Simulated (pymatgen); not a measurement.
# Site occupancy in a powder pattern: Ga for Al in Al₄C₃

Al₄C₃ (space group R3m, No. 160); a = 3.330 Å and c = 24.901 Å. Kinematic patterns for X-rays of 0.6199 Å, with 5 %, 10 % and 30 % of the Al atoms replaced at random by Ga. Each pattern is scaled to its strongest line.

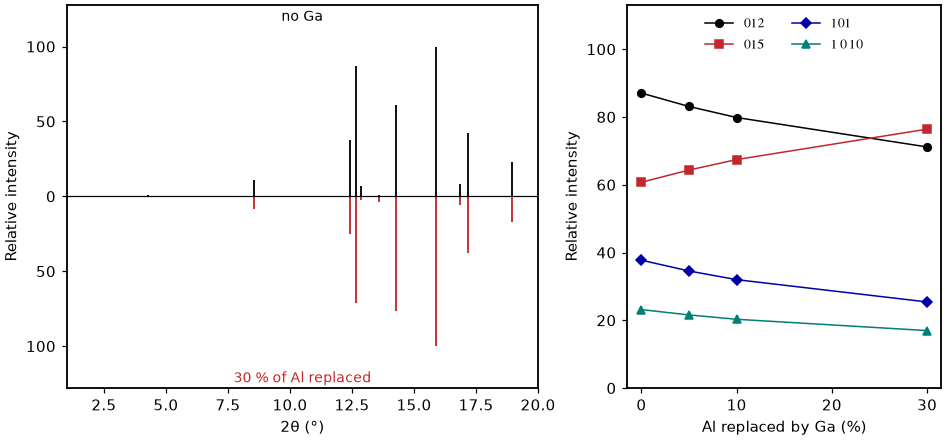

(012) at 12.67° changes most, from 87 % of the strongest line to 71 %. Ga has 31 electrons, Al 13, so the site scatters X-rays more strongly, and lines in which it adds to or cancels the other atoms grow or fade. The cell was kept fixed, so the lines stay where they are; in a real solid solution the lattice constants would change too and shift them.

Unless a measurement is named, the values are calculated.

Run times and hardware (pymatgen, X-ray powder pattern, Al4C3): 4 runs, 1.3 to 1.4 s each, on 1 thread of Arm Neoverse V2, shared host.
